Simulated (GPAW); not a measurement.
# ZnSe (Stilleite): optical spectrum from first principles, part 2 of 2

Aim: the dielectric function of ZnSe (Stilleite), and the optical constants that follow from it.

GPAW 26.7.0; DFT, PBE, plane-wave PAW (GPAW data sets), scalar-relativistic, RPA, optical limit.

So far. Step 2 (Ground state): There is a gap, 1.30 eV on this mesh (points off the mesh can give less), so no carriers' term is needed.

### Step 4. Dielectric function, RPA

Local fields let the induced charge screen the field inside the cell, which as a rule lowers ε, most along directions where the density is uneven.

This step: DFT, PBE, plane-wave PAW (GPAW data sets), scalar-relativistic, RPA, optical limit (GPAW 26.7.0).

df.py

```python
from gpaw.response.df import DielectricFunction

df = DielectricFunction('full.gpw', frequencies={'type': 'nonlinear', 'domega0': 0.03, 'omega2': 8},
                        ecut=50,
                        eta=0.15,
                        nbands=32,
                        txt='df.txt')
for direction in ['x']:
    df.get_dielectric_function(xc='RPA', direction=direction, filename=f'df_{direction}.csv')
```

Launch:

```bash
> OMP_NUM_THREADS=1 python df.py
```

Numbers of over 12 decimals in the logs are rounded to 6 here.

The program printed:

```text
Using integrator: PointIntegrator
NonLinearFrequencyDescriptor(from 0.000 to 49.462 eV, 464 points)
Nonperiodic BCs:  [False False False]
Using integrator: PointIntegrator
NonLinearFrequencyDescriptor(from 0.000 to 49.462 eV, 464 points)
Nonperiodic BCs:  [False False False]

Calculating chi0 body with:
    Ground state adapter containing:
    Number of spins: 1
    Number of kpoints: 1331
    Number of irreducible kpoints: 56
    Number of completely occupied states: 9
    Number of partially occupied states: 9

    Linear response parametrization:
    q_c: [0.0, 0.0, 0.0]
    Number of frequency points: 464
    Planewave cutoff: 50.0
    Number of bands: 32
    Number of planewaves: 27
    Broadening (eta): 0.15

Integrating chi0 body.

Symmetries of q_c:
    Direct symmetries (Uq -> q): 24
    Indirect symmetries (TUq -> q): 24
In total 48 allowed symmetries.

56 groups of equivalent kpoints. 95.792637% reduction.

Integral kind: spectral function

Calculating chi0 optical extensions with:
    Ground state adapter containing:
    Number of spins: 1
    Number of kpoints: 1331
    Number of irreducible kpoints: 56
    Number of completely occupied states: 9
    Number of partially occupied states: 9

    Linear response parametrization:
    Number of frequency points: 464
    Planewave cutoff: 50.0
    Number of bands: 32
    Number of planewaves: 27
    Broadening (eta): 0.15
Integrating chi0 head and wings.

Symmetries of q_c:
    Direct symmetries (Uq -> q): 24
    Indirect symmetries (TUq -> q): 24
In total 48 allowed symmetries.

56 groups of equivalent kpoints. 95.792637% reduction.

Integral kind: spectral function wings
```

Run time: 8.8 s. Hardware: 1 thread of Arm Neoverse V1, shared host; peak memory 0.23 GiB.

This step gave:

| Quantity | Value |
| --- | --- |
| electronic dielectric constant ε∞, mean over x, y and z (by symmetry where fewer were run) | 6.984 |

The Im ε, E ∥ x has structure finer than the step of the table below, so its rows give means over 0.5 eV, whole bins alone (the curve runs from 0 to 14.0 eV). Peaks (eV: height): 3.38: 7.03, 4.02: 7.99, 5.37: 11.0, 7.55: 6.22.

Sum at mesh points, not converged in k; values under the direct gap are tails of Lorentzian lines. Table of Im ε, E ∥ x by photon energy; means over each step:

```
photon energy (eV)  Im ε, E ∥ x
               0.5       0.0852
               1.0        0.459
               1.5        0.851
               2.0         1.68
               2.5         1.92
               3.0         3.16
               3.5         5.57
               4.0         6.86
               4.5         5.61
               5.0         7.51
               5.5         10.3
               6.0         9.15
               6.5         4.81
               7.0         5.39
               7.5         5.76
               8.0         4.36
               8.5         3.67
               9.0         2.85
               9.5         2.36
              10.0         2.04
              10.5         1.98
              11.0         1.54
              11.5         1.36
              12.0         1.43
              12.5         1.10
              13.0        0.961
              13.5        0.825
```

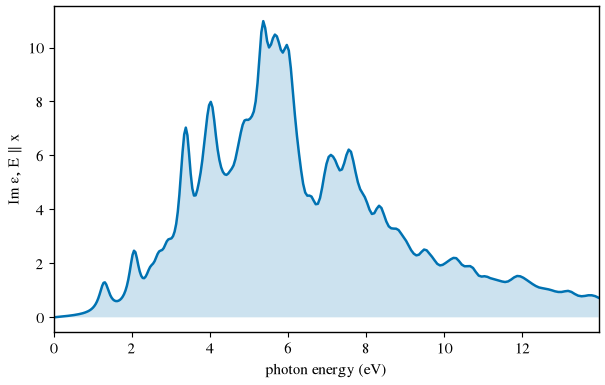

Im ε, E ∥ x against photon energy.

The reflectivity at normal incidence, E ∥ x has structure finer than the step of the table below, so its rows give means over 0.5 eV, whole bins alone (the curve runs from 0 to 14.0 eV). Peaks (eV: height): 6.12: 46.6, 7.73: 40.9, 9.09: 41.1, 9.75: 37.8, 10.81: 37.7, 12.34: 34.6, 13.34: 33.0.

Sum at mesh points, not converged in k. The reflectivity at normal incidence, E ∥ x by photon energy; means over each step:

```
photon energy (eV)  reflectivity at normal incidence, E ∥ x (%)
               0.5                                         20.7
               1.0                                         21.9
               1.5                                         21.6
               2.0                                         23.5
               2.5                                         24.1
               3.0                                         27.0
               3.5                                         28.5
               4.0                                         30.2
               4.5                                         26.7
               5.0                                         31.1
               5.5                                         38.1
               6.0                                         43.6
               6.5                                         35.7
               7.0                                         29.7
               7.5                                         35.9
               8.0                                         39.2
               8.5                                         38.8
               9.0                                         40.0
               9.5                                         36.2
              10.0                                         33.0
              10.5                                         34.5
              11.0                                         35.2
              11.5                                         30.3
              12.0                                         30.7
              12.5                                         33.6
              13.0                                         30.9
              13.5                                         30.8
```

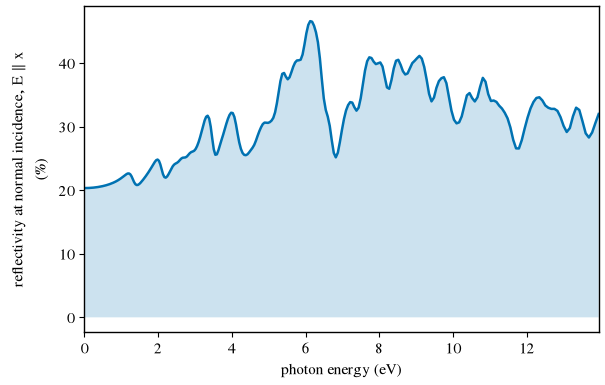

Reflectivity at normal incidence, E ∥ x against photon energy.

Sum at mesh points, not converged in k; values under the direct gap are tails of Lorentzian lines. Loss function −Im 1/ε at q → 0, E ∥ x against energy loss; read off at these points:

```
energy loss (eV)  loss function −Im 1/ε at q → 0, E ∥ x
             0.0                                      0
             1.0                                0.00600
             2.0                                 0.0283
             3.0                                 0.0332
             4.0                                 0.0730
             5.0                                 0.0814
             6.0                                 0.0994
             7.0                                  0.169
             8.0                                  0.199
             9.0                                  0.261
            10.0                                  0.432
            11.0                                  0.502
            11.6                                  0.653
            12.0                                  0.561
            13.0                                  0.873
```

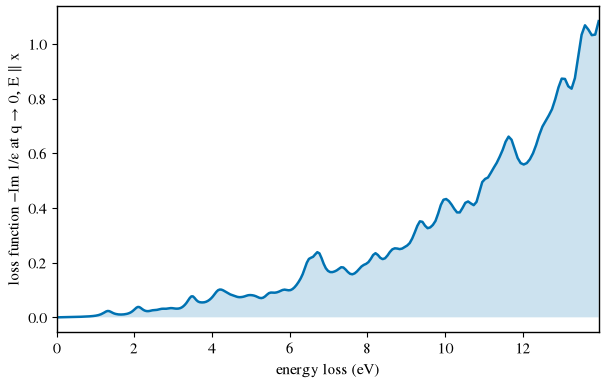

Loss function −Im 1/ε at q → 0, E ∥ x, plotted against energy loss.

The Im ε, E ∥ x has structure finer than the step of the table below, so its rows give means over 0.5 eV, whole bins alone (the curve runs from 0 to 14.0 eV). Peaks (eV: height): without local fields 3.38: 7.37, 4.02: 8.58, 5.37: 14.1, 7.04: 8.66; with local fields 3.38: 7.03, 4.02: 7.99, 5.37: 11.0, 7.55: 6.22.

Sum at mesh points, not converged in k; values under the direct gap are tails of Lorentzian lines. Im ε, E ∥ x against photon energy; means over each step:

```
photon energy (eV)  without local fields  with local fields
               0.5                0.0885             0.0852
               1.0                 0.461              0.459
               1.5                 0.854              0.851
               2.0                  1.69               1.68
               2.5                  1.96               1.92
               3.0                  3.32               3.16
               3.5                  5.90               5.57
               4.0                  7.39               6.86
               4.5                  6.29               5.61
               5.0                  9.36               7.51
               5.5                  13.1               10.3
               6.0                  10.7               9.15
               6.5                  6.05               4.81
               7.0                  7.80               5.39
               7.5                  7.09               5.76
               8.0                  4.84               4.36
               8.5                  3.85               3.67
               9.0                  2.81               2.85
               9.5                  2.47               2.36
              10.0                  2.21               2.04
              10.5                  1.90               1.98
              11.0                  1.45               1.54
              11.5                  1.34               1.36
              12.0                  1.28               1.43
              12.5                 0.937               1.10
              13.0                 0.872              0.961
              13.5                 0.757              0.825
```

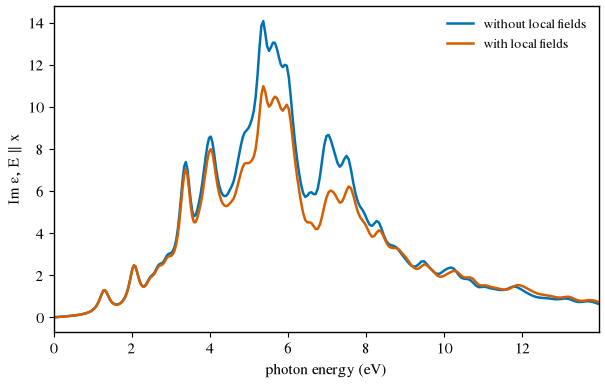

Im ε, E ∥ x, plotted against photon energy.

Optical constants at common wavelengths, from n + ik = √ε:

```
wavelength (nm)     n      k  R (%)     1/α
           1550  2.71  0.033   21.2  3.8 µm
            532  2.82  0.260   23.1  163 nm
            405  3.08  0.491   27.0   66 nm
            365  3.02  1.152   30.9   25 nm
            308  2.87  1.389   32.1   18 nm
            248  2.79  1.316   30.6   15 nm
            193  1.32  1.790   38.5  8.6 nm
```

Below the direct gap, k and the depth come from the tails of the Lorentzian lines, not from transitions.

Rows near the edge hang on the gap, which this functional as a rule makes too small, and phonon-assisted absorption is left out.

### Step 5. Summary of results

```yaml
electronic_dielectric_constant_eps_infinity_mean_over_x_y_and_z_by_symmetry_where_fewer_were_run_rpa: 6.98
```

At this level (PBE, RPA) ZnSe has ε∞ = 6.98 and n = 2.71 at 1550 nm. On the mesh the gap is 1.30 eV and the least direct gap 1.30 eV. Local fields change the static value along x from 7.70 to 6.98 (-9 %). Excitons and phonon-assisted transitions are missing; PBE gaps are as a rule too small, which pulls the onset down and ε∞ up. In this version of GPAW the matrix elements of the optical limit are incomplete, which can lower ε − 1 by up to a tenth where first-row anions or d states rule, and shift it by more in d metals. The sum runs over mesh points 0.17 Å⁻¹ apart with no interpolation, so peaks are partly noise of the mesh; over so small a direct gap single mesh points weigh heavily, so ε∞, n and their changes from run to run can be far off.

[Machine, clock and banner lines and Python warnings are left out of the logs.]

[Logs are printed without paths, hosts, clocks, repeated set-up lines and the standing remarks that a program may print on its own settings, such as how far it seeks lower states.]

[Hosts, paths, dates, database ids (printed as entryN), source tags and the programs' standing remarks are cut or masked in the printed files.]
